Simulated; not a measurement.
# Bands by layer and vacuum level of the (111) face of fcc Cu (5-atom slab), part 3 of 3

How far below the vacuum do the levels of the (111) face of fcc Cu (5-atom slab) lie, and where along the normal do they sit?

What experiments report for this system:
- Work function, clean Cu(111) surface: 4.7 eV (secondary electron cutoff in photoemission; sputtered and annealed single crystal; 300 K). “Interplay of Adsorption Geometry and Work Function Evolution at the TCNE/Cu(111) Interface”, 2023, pmc:10749461.
- Band energy, Shockley surface state, binding energy of band minimum below Fermi level: 390 meV (photoemission; flat Cu(111), quoted for comparison; Comparison value quoted in passing; measurement temperature not given). Quoted in “The Nature of Surface States on Vicinal Cu (775): An STM and Photoemission Study”, 2014, arxiv:1405.5823.
- Band energy, Surface state at centre of (111) surface Brillouin zone, binding energy below Fermi level: 0.45 eV (ARPES, normal emission; clean single crystal, sputtered and annealed; Surface state, not a bulk band; needs a slab calculation). “Angle resolved Photoemission from Cu single crystals; Known Facts and a few Surprises about the Photoemission Process”, 2015, arxiv:1510.01460.

DFT, PBEsol, plane-wave PAW, scalar-relativistic; PAW set soft_1.

So far, work function, upper face (eV): step 2 (relaxing the atoms) 4.80.

### 3. Layer-resolved bands, DOS and potential (continued)

The planar mean, electrostatic potential oscillates, so the rows of the table below give means over windows of 1.94 Å about each position, cut where the curve ends. Its maxima inside the range that stand out by 2 % of the span (Å: eV): 8.2: -0.520, 10.1: -0.435, 12.2: -0.435, 14.2: -0.520. Its minima: 7.2: -19.9, 9.1: -19.9, 11.2: -20.1, 13.3: -19.9, 15.2: -19.9.

From the Fermi level. The planar mean, electrostatic potential by z; means over each step:

```
z (Å)  planar mean, electrostatic potential (eV)
 0.97                                       4.84
 2.91                                       4.84
 4.85                                       4.57
 6.79                                      -9.20
 8.73                                      -10.3
10.67                                      -10.1
12.61                                      -10.1
14.55                                      -9.99
16.49                                      0.524
18.43                                       4.82
20.37                                       4.84
```

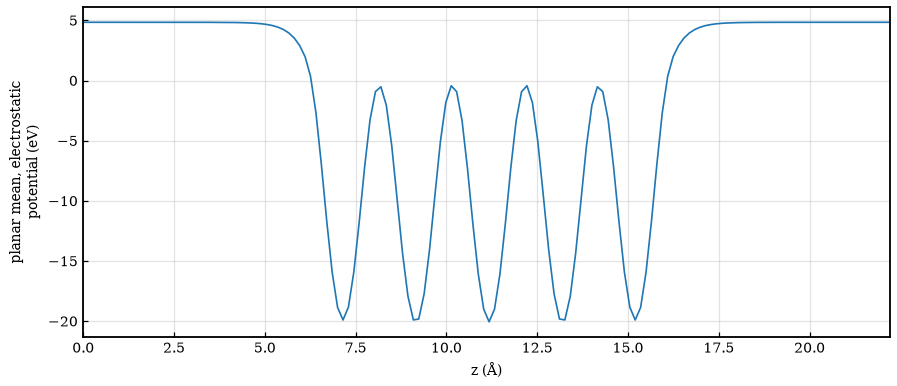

Planar mean, electrostatic potential, plotted against z.

Shapes are the site's partial DOS without matrix elements, which overweights lines from ligand s bands. Table of intensity, Cu L-alpha by emission energy less the core level's binding energy, zero at the Fermi level; read off at these points:

```csv
emission energy less the core level's binding energy (eV),"intensity, Cu L-alpha (% of the unpolarised maximum)"
-11.0,0.485
-10.0,0.644
-9.0,0.911
-8.0,1.45
-7.0,2.73
-6.0,6.80
-5.0,25.7
-4.0,59.0
-3.0,94.9
-2.1,99.9
-2.0,99.1
-1.0,28.5
0.0,7.06
1.0,2.64
```

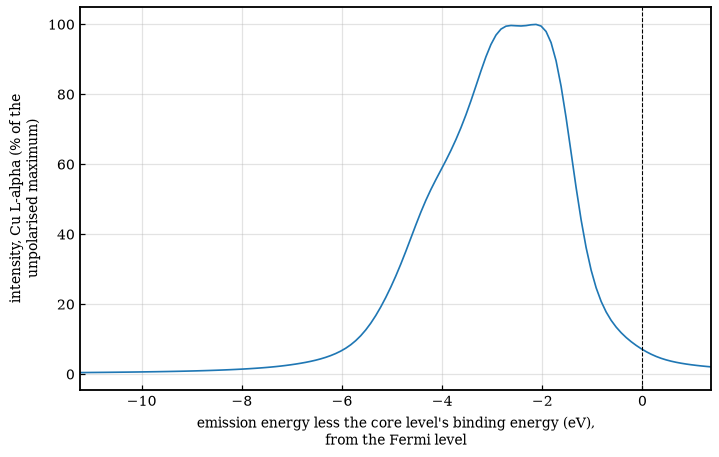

Intensity, Cu L-alpha against emission energy less the core level's binding energy.

Recipe: projected DOS times atomic cross section and asymmetry factor (unpolarised light, 90° from the beam), occupied states only, Fermi edge at 77 K, a Lorentzian width of 0.1 eV growing by 0 eV per eV of binding energy, and a resolution of 0.45 eV. Each atom is damped by exp[−depth/(λ cos θ)], θ = 0° from the normal, λ from the universal curve. Curves are cut 10 eV under the photon energy, above any shell that the free atom's threshold puts out of reach, or at the lower edge of the window: 11.2 eV at 21.2 eV, 11.2 eV at 40.8 eV, 11.2 eV at 400 eV, 11.2 eV at 1486.7 eV and 11.2 eV at 8047.8 eV. A star in tables and legends marks shells that hold the states left over by the projection (1.5 % of the filled ones), a stand-in for orbitals that the files don't project on. Matrix elements of the solid and inelastic losses aren't modelled, nor non-dipole terms, which matter above 3 keV.

How the area divides among the shells (%):

| shell | 21.2 eV | 40.8 eV | 400 eV | 1486.7 eV | 8047.8 eV |
| --- | --- | --- | --- | --- | --- |
| Cu 4s | 0.6 | 0.5 | 0.6 | 4.3 | 51.0 |
| Cu 3d | 99.3 | 99.4 | 99.3 | 95.5 | 48.5 |

Cross sections used, in Mb an electron:

| shell | 21.2 eV | 40.8 eV | 400 eV | 1486.7 eV | 8047.8 eV |
| --- | --- | --- | --- | --- | --- |
| Cu 4s | 0.027 | 0.035 | 0.0027 | 2.8e-4 | 7.6e-6 |
| Cu 3d | 0.80 | 1.00 | 0.051 | 8.0e-4 | 1.0e-6 |

Regions along c: top from 12.7 to 19.2 Å, middle from 9.7 to 12.7 Å.

States with weight above 0.08 nearest the zero at K of the zone, within the window kept, -7.9 to 3.9 eV (levels that the program groups as degenerate share a row):

```csv
E (eV),"weight, total","weight, top","weight, middle"
-2.83,1.00,0.50,0.01
-2.81,1.00,0.50,0.00
-2.77,2.00,0.99,0.02
-2.33,2.00,0.50,1.00
-2.17,1.00,0.46,0.09
-2.10,1.00,0.49,0.03
-1.78,2.00,0.91,0.18
-1.73,1.00,0.21,0.59
-1.68,2.00,0.85,0.30
3.17,2.00,0.49,1.02
```

States with weight above 0.08 nearest the zero at Γ of the zone, within the window kept, -7.9 to 3.9 eV (levels that the program groups as degenerate share a row):

| E (eV) | weight, total | weight, top | weight, middle |
| --- | --- | --- | --- |
| -2.80 | 2.00 | 0.99 | 0.02 |
| -2.75 | 2.00 | 0.85 | 0.30 |
| -2.59 | 1.00 | 0.39 | 0.22 |
| -2.25 | 2.00 | 0.49 | 1.02 |
| -2.21 | 2.00 | 0.95 | 0.09 |
| -2.00 | 2.00 | 0.69 | 0.63 |
| -1.71 | 2.00 | 0.98 | 0.03 |
| -1.60 | 2.00 | 0.81 | 0.39 |
| -0.98 | 1.00 | 0.46 | 0.07 |
| -0.24 | 1.00 | 0.41 | 0.19 |

States with weight above 0.08 nearest the zero at M of the zone, within the window kept, -7.9 to 3.9 eV (levels that the program groups as degenerate share a row):

```csv
E (eV),"weight, total","weight, top","weight, middle"
-1.66,1.00,0.49,0.01
-1.58,1.00,0.35,0.29
-1.54,1.00,0.32,0.36
-1.39,1.00,0.50,0.00
-1.38,1.00,0.49,0.02
-0.57,1.00,0.36,0.29
0.36,1.00,0.36,0.28
0.94,1.00,0.36,0.28
1.31,1.00,0.42,0.17
1.43,1.00,0.37,0.25
```

The largest force component on a free atom is 0.031 eV/Å, a little over the usual target of 0.03 eV/Å. The work function differs by 0.04 eV from that of the relaxation's coarser mesh, a measure of the mesh error. At the Fermi level the DOS is 2.38 states/eV a cell.

### 4. Results

```json
{
 "work function": "4.84 eV",
 "states held at the top": "-1.38 eV at M (49 % on each face); -1.39 eV at M (50 % on each face); -1.66 eV at M (49 % on each face); -1.71 eV at Γ (49 % on each face)",
 "Cu 3d centre of the filled part above −10 eV, from the plotted curve, layer 1": "-2.63 eV",
 "Cu 3d centre of the filled part above −10 eV, from the plotted curve, layer 3": "-2.98 eV"
}
```

In words: The Fermi level of the (111) face of fcc Cu (5-atom slab) lies 4.84 eV below the vacuum. 13 levels of weight over 0.3 between −3.0 and 3.0 eV at the labelled points keep to the outer layers (over 36 % in the top region, under 6 % in the middle), as surface states do (in so thin a slab a quantum-well level with a node in the middle can look the same); of these the nearest to the zero is at -1.38 eV (M). At 21.2 eV the valence spectrum has its highest listed peaks within 10.8 eV at 1.9 eV (Cu 3d) and 2.8 eV (Cu 3d). At 1486.7 eV the valence spectrum has its highest listed peaks within 10.8 eV at 1.9 eV (Cu 3d) and 2.9 eV (Cu 3d). The shell named is the one with most of the intensity, cross sections included, not always the one with most states there. In the main run, from 1486.7 eV towards hard X-rays the Cu 4s share grows by 47 points, as its cross section falls more slowly with photon energy than those of the shells it gains on. Against experiment, the work function is 4.84 eV here and 4.70 eV measured (“Interplay of Adsorption Geometry and Work Function Evolution at the TCNE/Cu(111) Interface”, 2023, pmc:10749461), 0.14 eV higher in the calculation. Papers on this face give 4.7 to 4.95 eV, so a single measurement carries that much doubt. Small or evenly spaced maxima in the DOS and spectra can be ripples of the k-mesh or the slab's few quantum-well levels. The slab's own atoms span 8.0 Å, so bulk bands appear as a few quantum-well levels, and states of the two faces can mix.

What the underlying runs cost (PBEsol, Cu, 5 atoms, cutoff 420 eV), all on 4 threads of Arm Neoverse V1, shared host:

| run | k-mesh | wall time |
| --- | --- | --- |
| relaxation of atoms | 12×12×1 | 9.3 s |
| SCF, states at listed k-points and DOS | 18×18×1 | 10 s |

[Logs are printed without paths, hosts, clocks, repeated set-up lines and the standing remarks that a program may print on its own settings, such as how far it seeks lower states.]

[Hosts, paths, dates, database ids (printed as entryN), source tags and the programs' standing remarks are cut or masked in the printed files.]

[Maps of the electrostatic potential energy from the program leave out the sawtooth potential of an applied field or a dipole correction, so their vacuum need not be flat; work functions include it.]
